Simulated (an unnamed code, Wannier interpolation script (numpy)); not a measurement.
## Strain and the Hall conductivities of FeCo

How sensitive is the Hall response of FeCo to the lattice?

Program: the unnamed code. Level of theory: PBE, plane waves, spinors with spin–orbit coupling; Wannier interpolation. Results are calculated unless marked as measured.

## 1. Set-up

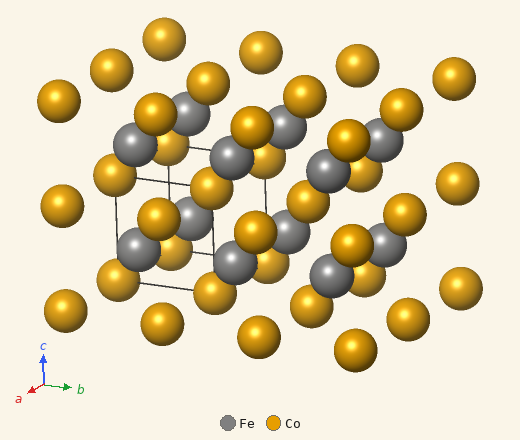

Start, viewed slightly off an axis; iron grey, cobalt orange. 2×3×2 cells are drawn. Some periodic images of atoms are drawn too.

The cell is taken from the Crystallography Open Database. 

## 2. The state with spin–orbit coupling, the unnamed code

Without spin–orbit coupling the anomalous Hall conductivity of a collinear magnet vanishes, so the run uses two-component states. It also sets the energy scale for the windows of the Wannier step. With the coupling on, the direction of the moments lowers the symmetry and decides which components may be finite. A path through the zone is solved too, as a test for the model.

Starting order: parallel moments, majority spin along (0.00, 0.00, 1.00).

The input, input.yaml:

```yaml
crystal:
  lattice:
    - [2.857, 0.0, 0.0]
    - [0.0, 2.857, 0.0]
    - [0.0, 0.0, 2.857]
  atoms:
    - { symbol: Fe, position: [0.5, 0.5, 0.5], spin: 2.8, spin_axis: [0.0, 0.0, 1.0] }
    - { symbol: Co, position: [0.0, 0.0, 0.0], spin: 2.0, spin_axis: [0.0, 0.0, 1.0] }
kpoints:
  mp_grid: { grid: [7, 7, 7] }
  band_path:
    path:
      - [0.0, 0.0, 0.0]
      - [0.0, 0.5, 0.0]
      - [0.5, 0.5, 0.0]
      - [0.0, 0.0, 0.0]
      - [0.5, 0.5, 0.5]
      - [0.0, 0.5, 0.0]
    npoints: 15
scf:
  occupations: { method: fermi_dirac, width: 0.05 }
  n_extra_bands: 21
  max_iter: 120
hamiltonian:
  xc: pbe
  pseudopotentials: { kind: nc_fr }
magnetization:
  noncollinear: true
  spin_orbit: true
basis:
  ecutwfc: 1040.0
output:
  write_bands: true
  eigenvalues: true
checkpoint:
  write: ck
```

Command:

```console
dft run input.yaml --threads 2 --pin off --max-ram 5120MiB --backend cpu --events-out ev --progress --plain --runs-dir out
```

Numbers of over 12 decimals in the logs are rounded to 6 here.

What it wrote:

```text
Warning: basis.ecutwfc = 1040 eV is below the records' recommended 1306.14654 eV, and the density's cutoff is lower with it unless basis.ecutrho_ratio is high enough to keep the records' density cutoff: compare with a run at a higher cutoff
scf.n_extra_bands = 21 over 33 filled bands (N_el = 33.0): the run solves 54 bands
Engine: dft, aarch64-unknown-linux-gnu
Pseudopotentials: kind: nc_fr
[...]
k-point 0: bands = [... 29 lower, 17.2870, 17.3093, 17.3534, 17.3901, 19.2340, 19.2350, 19.9299, 19.9685, ... 17 higher]
  k-point 1: bands = [... 29 lower, 17.2089, 17.2261, 17.2813, 17.3656, 19.0214, 19.3123, 19.5325, 19.6081, ... 17 higher]
  k-point 2: bands = [... 29 lower, 16.9269, 17.1886, 17.2546, 17.6442, 18.4173, 18.7717, 18.8447, 19.4824, ... 17 higher]
  k-point 39: bands = [... 29 lower, 16.3920, 16.4368, 16.4493, 19.0240, 19.0264, 19.9044, 19.9066, 22.7021, ... 17 higher]
[key lines of the parts left out:]
SCF converged after 17 iterations
Magnetization: |M| = 4.5521 μB,  M = (+0.0000, -0.0000, +4.5521) μB
Free energy (F): -7574.040079 eV
Fermi energy:    18.413932 eV
```

Run time: 46 s. Hardware: 2 threads of Arm Neoverse V2, shared host; peak memory 0.55 GiB.

Numbers from this step:

* Fermi energy: 18.41 eV
* magnetization: 4.552 μB

The run ends ferromagnetic, in the typed pattern.

The cutoff lies under the one recommended for these potentials, to save time; total energies need not be converged at it.

## 3. Overlaps and projections

The dense sums are done on a tight-binding model made from this coarse mesh. The frozen window covers the Fermi energy, where the model has to be best; the outer window reaches high to give the trial orbitals states to project on.

Trial orbitals: Fe 4s, Fe 4p, Fe 3d, Co 4s, Co 4p and Co 3d (36 spinor functions). The windows are counted from the Fermi energy of the run before: outer to 48.0 eV above it, frozen to 3.0 eV.

input.yaml, the sections that differ from step 2:

```yaml
kpoints:
  mp_grid: { grid: [7, 7, 7] }
checkpoint:
  read: ck
  post_process_only: true
output:
  wannier:
    kmesh: [5, 5, 5]
    projections:
      - { species: Fe, l: s, shell: 4 }
      - { species: Fe, l: p, shell: 4 }
      - { species: Fe, l: d, shell: 3 }
      - { species: Co, l: s, shell: 4 }
      - { species: Co, l: p, shell: 4 }
      - { species: Co, l: d, shell: 3 }
    seedname: w
    disentanglement:
      window: [9.17, 66.41]
      frozen_window: [9.17, 21.41]
      conv_tol: 1.0e-07
      mix: 1.0
    minimise: true
    conv_tol: 1.0e-05
    max_iter: 1500
    write_tb: true
    ahc: { kmesh: [15, 15, 15], sigma_tolerance_s_per_cm: 10.0 }
# crystal, scf, hamiltonian, magnetization, basis: as in step 2
```

What it wrote:

```text
[...]
Fe: the file doesn't list 4p, so it is added from the neutral free atom
Co: the file doesn't list 4p, so it is added from the neutral free atom
[...]
Crystal: 2 atoms, lattice volume = 23.320 Å³
Basis set: ecut = 1040 eV, 1791 PW (Γ)
Bands: 54, of which v1, the nominal top of the filled ones, is band 33 counted from 1 (32 counted from 0)
Symmetry: 8 space group operations + 8 with time reversal
[...]
k-point 2: bands = [... 29 lower, 16.9269, 17.1886, 17.2546, 17.6442, 18.4173, 18.7717, 18.8447, 19.4824, ... 17 higher]
  k-point 39: bands = [... 29 lower, 16.3920, 16.4368, 16.4493, 19.0240, 19.0264, 19.9044, 19.9066, 22.7021, ... 17 higher]
Wannier search: line search 1 of at most 1500: gauge-dependent spread (as the search counts it) 12.6180165 Å², largest recent change 5.2e0 Å² and fall left 2.8e-2 Å² against conv_tol 1.0e-5 Å², 0 stops escaped
[key lines of the parts left out:]
Magnetization: |M| = 4.5521 μB,  M = (-0.0000, -0.0000, +4.5521) μB
Free energy (F): -7574.040079 eV
Fermi energy:    18.413932 eV
```

The job ended after 2.7 min (2 threads; peak memory 1.4 GiB).

This step gave:

```yaml
gauge_invariant_spread: 20.05 Å²
total_spread: 24.80 Å²
line_searches_of_the_spread: 30
subspace_iterations: 45
mean_miss_of_frozen_states_between_mesh_points: 0.004687 eV
```

The run warns that some states missed the solver's threshold; the test on the path below shows whether that reached the model.

## 4. Interpolation on dense meshes

The Berry curvature peaks sharply where spin–orbit coupling splits states near the Fermi energy, so the sum is repeated on finer meshes, and a temperature smooths the occupation step.

A script picks the subspace from the projections, lowers the spread by a short descent, and takes spin and orbital operators from the orthonormalised projections. Pairs of states closer than 0.02 eV are damped in the spin and orbital sums (the key broadening serves the optics alone). Meshes are rounded to multiples of the Wannier mesh, and the results are averaged over the point group, which imposes its zeros and equalities. The tops of the windows are set anew from the energies on the Wannier mesh. Vectors are given as (σ_yz, σ_zx, σ_xy). The axis is that of the majority spin, which the programs print as a positive magnetization (up less down electrons); the magnetic moment of electrons points against their spin, so papers that count along it give the other sign.

The input, berry.in:

```
seed = w
model = projections
fermi_energy = 18.41393
temperature = 100
threads = 2
electrons = 17
moments = 0.000 -0.000 2.747  -0.000 -0.000 1.787
meshes = 15 15 15  35 35 35  55 55 55
reduce_mesh = true
outer_window = 9.17 66.16
frozen_window = 9.17 21.41
subspace_iterations = 15
spread_steps = 150
start = atomic
broadening = 0.1
plane = -0.5 -0.0 -0.5  1 0 0  0 0 1
plane_points = 61
node_window = 0.2
node_mesh = 14
tight_binding_limit = true
bands_file = bands.tsv
path = 0 0 0  0 0.5 0  0.5 0.5 0  0 0 0  0.5 0.5 0.5  0 0.5 0
check_window = 1.5
```

Command:

```console
python berry.py berry.in
```

What it wrote:

```text
Wannier interpolation of Berry-phase quantities

 bands 88, functions 36, k-points 125 (5 5 5), neighbours 6
 states in the outer window: 64 to 71; frozen: 20 to 24
 subspace: Omega_I = 20.1129 A^2 after 15 iterations; least singular value of the projections 7.36e-02; spread descent 47 steps; share on the trial orbitals 0.9892
 total spread 32.7266 A^2
   n      centre (A)                     spread (A^2)
   1    1.4285    1.4285    1.4285     1.3127
   2    1.4285    1.4285    1.4285     1.3121
   3    1.4285    1.4285    1.4285     1.4903
   4    1.4285    1.4285    1.4285     1.5492
   5    1.4285    1.4285    1.4285     1.4904
   6    1.4285    1.4285    1.4285     1.5493
[...]
sums are averaged over 16 operations of the point group (8 with time reversal)
 Fermi level of the model for 17 electrons at 100 K: 18.4240 eV (+10 meV from the typed one)

 bands on the path within 1.5 eV of the Fermi level: miss against the run's own, r.m.s. 5.4 meV, largest 39 meV (1187 levels)
 model ready after 15 s

 anomalous Hall conductivity at the Fermi level (S/cm)
   mesh            T = 0: yz          zx          xy    |  T: yz          zx          xy       seconds   points summed
   15   15   15          0.0         0.0      -253.5  |         0.0         0.0      -247.6       4.9      3375
   35   35   35          0.0         0.0      -469.2  |         0.0         0.0      -256.4       6.4      5000
   55   55   55          0.0         0.0      -261.2  |         0.0         0.0      -278.8      20.1     15750
 mesh 15 15 15: spin Hall z:xy x:yz y:zx      28.3    1186.6     688.8; orbital    2126.9    1951.1    1965.7; Nernst   0.000   0.000   0.456
 mesh 35 35 35: spin Hall z:xy x:yz y:zx     -22.4     520.8     648.6; orbital    2119.5    2084.5    2038.9; Nernst   0.000   0.000  -0.621
 mesh 55 55 55: spin Hall z:xy x:yz y:zx      -8.4     472.6     559.5; orbital    2093.1    2051.2    2007.7; Nernst   0.000   0.000  -0.208
 without the off-diagonal position elements, mesh 35 35 35, at T:         0.0         0.0      -252.2
 largest part removed by the averaging on the shifted mesh 15 15 15 (noise of model and mesh): ahc 14, shc 307, ohc 78

 at the Fermi level, T = 100 K: states below 16.998, density of states 1.257 /eV a cell
 anomalous Nernst conductivity yz zx xy (A/(m K)):     0.000     0.000    -0.208
 plasma energies xx yy zz (eV):    6.422    6.422    6.414
 spin moment of the model (muB):    0.000    0.000    4.627
 orbital moment about the atoms (muB):   0.0000   0.0000   0.1406
 spin Hall conductivity ((hbar/e) S/cm); rows current, columns field
   x         0.0        0.0        0.0
             0.0        0.0      472.6
             0.0     -559.5        0.0
   y         0.0        0.0     -472.6
             0.0        0.0        0.0
           559.5        0.0        0.0
   z         0.0       -8.4        0.0
             8.4        0.0        0.0
             0.0        0.0        0.0
 orbital (atom-centred) Hall conductivity ((hbar/e) S/cm); rows current, columns field
   x         0.0        0.0        0.0
             0.0        0.0     2051.2
             0.0    -2007.7        0.0
   y         0.0        0.0    -2051.2
             0.0        0.0        0.0
          2007.7        0.0        0.0
   z         0.0     2093.1        0.0
         -2093.1        0.0        0.0
             0.0        0.0        0.0
[...]
curvature map on 61 x 61 points: largest |Omega| x y z (A^2)       70.6        0.0       43.1

 touching points of neighbouring bands within 0.2 eV: 5 found (5 s; the search isn't exhaustive)
    k (fractional)              lower band  E-EF (eV)  Chern number
   0.3807  -0.0111   0.0000       19      -0.044 line or unresolved
  -0.0111   0.3807   0.0000       19      -0.044 line or unresolved
   0.0000   0.0000   0.4431       20      -0.188 line or unresolved
  -0.0133   0.3697   0.0000       19      -0.003 line or unresolved
   0.3697  -0.0133   0.0000       19      -0.003 line or unresolved

 done after 62 s
```

Wall time 63 s (2 threads); peak memory 0.58 GiB; 1.7 min of CPU time.

The model follows the run's bands within 1.5 eV of the Fermi energy to 5.4 meV r.m.s. and 39 meV at worst, inside the 50 and 400 meV that were set as limits.

On the meshes from coarse to fine the Hall conductivity along the spin axis at 100 K reads -248, -256 and -279 S/cm. The last step changes it by about 8 %.

On the meshes from coarse to fine the spin Hall component z:xy at 100 K reads 28, -22 and -8 (hbar/e) S/cm. The value is small, and the last step changes it by about 14.

T = 100 K, mesh [55, 55, 55]. Table of anomalous Hall conductivity, xy by shift of the Fermi energy, zero at the neutral filling:

| shift of the Fermi energy (eV) | anomalous Hall conductivity, xy (S/cm) |
| --- | --- |
| -1.4 | -28.6 |
| -1.2 | -128 |
| -1.0 | -402 |
| -0.8 | -9.9 |
| -0.6 | -143 |
| -0.4 | -131 |
| -0.2 | -250 |
| 0.0 | -279 |
| 0.2 | -114 |
| 0.4 | -863 |
| 0.6 | -173 |
| 0.8 | 685 |
| 1.0 | -638 |
| 1.2 | 521 |
| 1.4 | -109 |

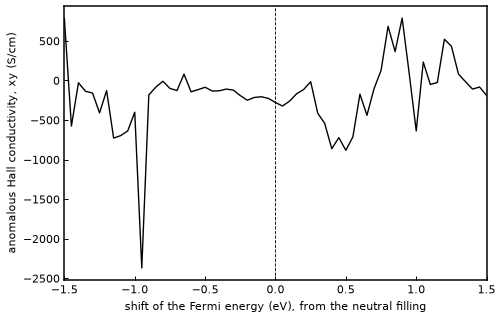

Anomalous Hall conductivity, xy, plotted against shift of the Fermi energy.

T = 100 K, mesh [55, 55, 55]. Spin Hall conductivity, z:xy against shift of the Fermi energy, zero at the neutral filling:

| shift of the Fermi energy (eV) | spin Hall conductivity, z:xy ((hbar/e) S/cm) |
| --- | --- |
| -1.4 | 168 |
| -1.2 | 116 |
| -1.0 | 295 |
| -0.8 | 31.6 |
| -0.6 | 17.1 |
| -0.4 | 36.6 |
| -0.2 | -32.4 |
| 0.0 | -8.40 |
| 0.2 | 185 |
| 0.4 | 0.8 |
| 0.6 | 99.7 |
| 0.8 | 478 |
| 1.0 | 212 |
| 1.2 | 135 |
| 1.4 | 224 |

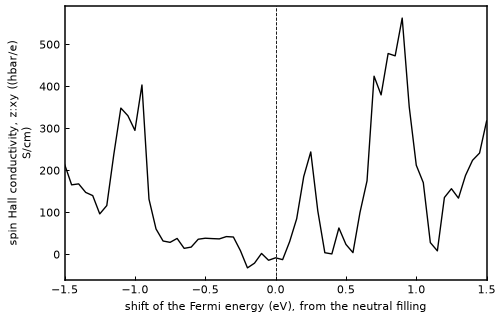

Spin Hall conductivity, z:xy, plotted against shift of the Fermi energy.

## 5. SCF on spinors, the unnamed code

The cell is changed (axial strain +0.040, counted from the unstrained cell), and the chain is run anew.

Starting order: parallel moments, majority spin along (0.00, 0.00, 1.00).

The cell differs from the one that the last finished run ended in (a 2.857 → 2.802 Å, b 2.857 → 2.802 Å, c 2.857 → 2.971 Å).

input.yaml, the sections that differ from step 3:

```yaml
crystal:
  lattice:
    - [2.80151899, 0.0, 0.0]
    - [0.0, 2.80151899, 0.0]
    - [0.0, 0.0, 2.97128]
  atoms:
    - { symbol: Fe, position: [0.5, 0.5, 0.5], spin: 2.8, spin_axis: [0.0, 0.0, 1.0] }
    - { symbol: Co, position: [0.0, 0.0, 0.0], spin: 2.0, spin_axis: [0.0, 0.0, 1.0] }
kpoints:
  mp_grid: { grid: [8, 8, 7] }
  band_path:
    path:
      - [0.0, 0.0, 0.0]
      - [0.0, 0.5, 0.0]
      - [0.5, 0.5, 0.0]
      - [0.0, 0.0, 0.0]
      - [0.0, 0.0, 0.5]
      - [0.0, 0.5, 0.5]
    npoints: 15
output:
  write_bands: true
  eigenvalues: true
checkpoint:
  write: ck
# scf, hamiltonian, magnetization, basis: as in step 3
```

Command:

```console
dft run input.yaml --threads 2 --pin off --max-ram 5120MiB --backend cpu --events-out ev --progress --plain --runs-dir out
```

What it wrote:

```text
[...]
Crystal: 2 atoms, lattice volume = 23.320 Å³
Basis set: ecut = 1040 eV, 1815 PW (Γ)
Bands: 54, of which v1, the nominal top of the filled ones, is band 33 counted from 1 (32 counted from 0)
Symmetry: 8 space group operations + 8 with time reversal
[...]
k-points: 60 of 448 (time reversal used)
[...]
k-point 0: bands = [... 29 lower, 17.2755, 17.3138, 17.3877, 17.4899, 19.0068, 19.3991, 19.9074, 19.9299, ... 17 higher]
  k-point 1: bands = [... 29 lower, 17.1397, 17.1571, 17.2006, 17.5751, 18.7978, 19.4217, 19.5726, 19.6484, ... 17 higher]
  k-point 2: bands = [... 29 lower, 16.9049, 17.1829, 17.2501, 17.8080, 18.2268, 18.8805, 18.9549, 19.4210, ... 17 higher]
  k-point 59: bands = [... 29 lower, 16.3500, 16.5103, 16.5167, 18.9400, 19.1073, 19.8792, 20.0575, 24.4060, ... 17 higher]
[key lines of the parts left out:]
SCF converged after 22 iterations
Magnetization: |M| = 4.5879 μB,  M = (-0.0000, -0.0000, +4.5879) μB
Free energy (F): -7574.009059 eV
Fermi energy:    18.356583 eV
```

The job ended after 63 s (2 threads; peak memory 0.59 GiB; 2.1 min of CPU time).

This step gave:

| Property | Result |
| --- | --- |
| Fermi energy | 18.36 eV |
| magnetization | 4.588 μB |

The run ends ferromagnetic, in the typed pattern.

## 6. The Wannier set

The Wannier step is made anew for this run.

Trial orbitals: Fe 4s, Fe 4p, Fe 3d, Co 4s, Co 4p and Co 3d (36 spinor functions). The windows are counted from the Fermi energy of the run before: outer to 48.0 eV above it, frozen to 3.0 eV.

input.yaml, the sections that differ from step 5:

```yaml
kpoints:
  mp_grid: { grid: [8, 8, 7] }
checkpoint:
  read: ck
  post_process_only: true
output:
  wannier:
    kmesh: [5, 5, 5]
    projections:
      - { species: Fe, l: s, shell: 4 }
      - { species: Fe, l: p, shell: 4 }
      - { species: Fe, l: d, shell: 3 }
      - { species: Co, l: s, shell: 4 }
      - { species: Co, l: p, shell: 4 }
      - { species: Co, l: d, shell: 3 }
    seedname: w
    disentanglement: { window: [9.15, 66.36], frozen_window: [9.15, 21.36] }
# crystal, scf, hamiltonian, magnetization, basis: as in step 5
```

What it wrote:

```text
[...]
Fe: the file doesn't list 4p, so it is added from the neutral free atom
Co: the file doesn't list 4p, so it is added from the neutral free atom
[...]
Crystal: 2 atoms, lattice volume = 23.320 Å³
Basis set: ecut = 1040 eV, 1815 PW (Γ)
Bands: 54, of which v1, the nominal top of the filled ones, is band 33 counted from 1 (32 counted from 0)
Symmetry: 8 space group operations + 8 with time reversal
[...]
--- Band table (eV; the first three rows and the last of 60) ---
  k-point 0: bands = [... 29 lower, 17.2755, 17.3138, 17.3877, 17.4899, 19.0068, 19.3991, 19.9074, 19.9299, ... 17 higher]
  k-point 1: bands = [... 29 lower, 17.1397, 17.1571, 17.2006, 17.5751, 18.7978, 19.4217, 19.5726, 19.6484, ... 17 higher]
  k-point 2: bands = [... 29 lower, 16.9049, 17.1829, 17.2501, 17.8080, 18.2268, 18.8805, 18.9549, 19.4210, ... 17 higher]
  k-point 59: bands = [... 29 lower, 16.3500, 16.5103, 16.5167, 18.9400, 19.1073, 19.8792, 20.0575, 24.4060, ... 17 higher]
[key lines of the parts left out:]
Magnetization: |M| = 4.5879 μB,  M = (-0.0000, -0.0000, +4.5879) μB
Free energy (F): -7574.009059 eV
Fermi energy:    18.356583 eV
```

The job ended after 89 s (2 threads; peak memory 1.4 GiB).

The run warns that some states missed the solver's threshold; the test on the path below shows whether that reached the model.

The run wrote the overlaps, projections and energies for the next step.

(Continued in part 2 of 2.)

[Logs and program files are shortened in this print: banners, set-up blocks, solver, clock and traceback lines can be left out without a mark of their own.]

[Logs are printed without paths, hosts, clocks, repeated set-up lines and the standing remarks that a program may print on its own settings, such as how far it seeks lower states.]

[Hosts, paths, dates, database ids (printed as entryN), source tags and the programs' standing remarks are cut or masked in the printed files.]

[Where a cell is said to come from a database of computed structures, the database is the Materials Project.]

[Lattice constants of own cells that a recipe calls measured were typed without a cited source.]
